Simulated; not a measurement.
Single-point calculation, with input and output: CH3BClSi (charge +1)

System: CH3BClSi, charge +1.
Method: RKS r2SCAN-D4/def2-TZVPP.

The geometry comes from this level: PBE0-D4/def2-TZVP.

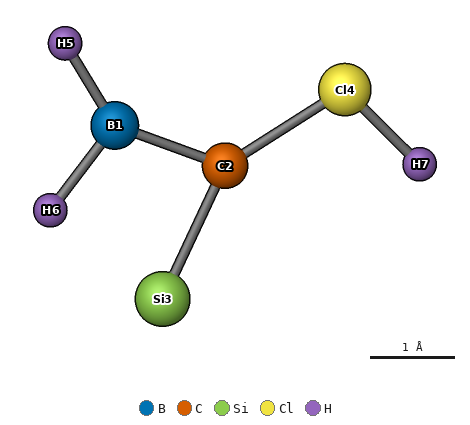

The structure (ball-and-stick view, seen at a tilt; atoms are numbered from 1 in the order of the input).

## Results in brief

```csv
quantity,value
outcome,converged
total energy,−22149.8982 eV
mean-field energy,−22149.8631 eV
dispersion energy,−0.0350 eV
SCF solution under orbital rotations,stable
hardware,"2 threads of Arm Neoverse V2, 23 GiB of memory available, shared host"
wall time,3.7 s (CPU time 7 s)
peak memory,0.23 GiB
```

## Input
```yaml
crystal:
  periodic: [false, false, false]
  atoms:
    - {symbol: B, position_ang: [-0.596124, 0.682909, -0.234356]}
    - {symbol: C, position_ang: [-0.163938, -0.613697, -0.705795]}
    - {symbol: Si, position_ang: [0.922251, -0.618782, 0.696522]}
    - {symbol: Cl, position_ang: [-0.715181, -1.454529, -2.090175]}
    - {symbol: H, position_ang: [-1.336330, 1.570398, -0.486493]}
    - {symbol: H, position_ang: [0.075136, 0.927772, 0.829932]}
    - {symbol: H, position_ang: [-0.017470, -2.558707, -2.066075]}
basis:
  gaussian: {orbitals: def2-TZVPP}
total_charge: 1
hamiltonian: {xc: r2scan, dispersion: d4}
```

Launch command:
```bash
dft run in.yaml --threads 2 --pin off --events-out ev --progress --plain --max-ram 4352MiB
```

## What the program printed
```
Functional definition: r2SCAN
  name "r2SCAN"
  cite "Furness, Kaplan, Ning, Perdew & Sun, J. Phys. Chem. Lett. 11, 8208 (2020) doi:10.1021/acs.jpclett.0c02405"
  cite "Furness, Kaplan, Ning, Perdew & Sun, J. Phys. Chem. Lett. 11, 9248 (2020) doi:10.1021/acs.jpclett.0c03077"
  parent r2scan
  parameter k0 = 0.174
  parameter k1 = 0.065
  parameter a1 = 4.9479
  exchange = r2scan_x(k0 = k0, k1 = k1, a1 = a1)
  correlation = r2scan_c
1108 factors; their error is unknown
mean field evaluation 1: about -22132.3194 eV, gradient 8.3e1 eV
mean field evaluation 2: about -22022.3815 eV, gradient 1.7e2 eV
mean field evaluation 4: about -22148.2245 eV, gradient 2.4e1 eV
mean field evaluation 8: about -22149.8896 eV, gradient 2.1e-1 eV
mean field evaluation 16: about -22149.8631 eV, gradient 8.3e-4 eV
mean field -22149.86311708 eV, -813.9924558361 hartree, gradient 6.4e-5 eV, S^2 0.000000; 0 other end points of the search recorded, 0 dependent functions left out
reference -22149.86312877 eV, -813.9924562658 hartree; 22, 22 occupied and 166, 166 virtual orbitals, 1108 factors
Total energy: -22149.89817707 eV, -813.9937442670 hartree
```
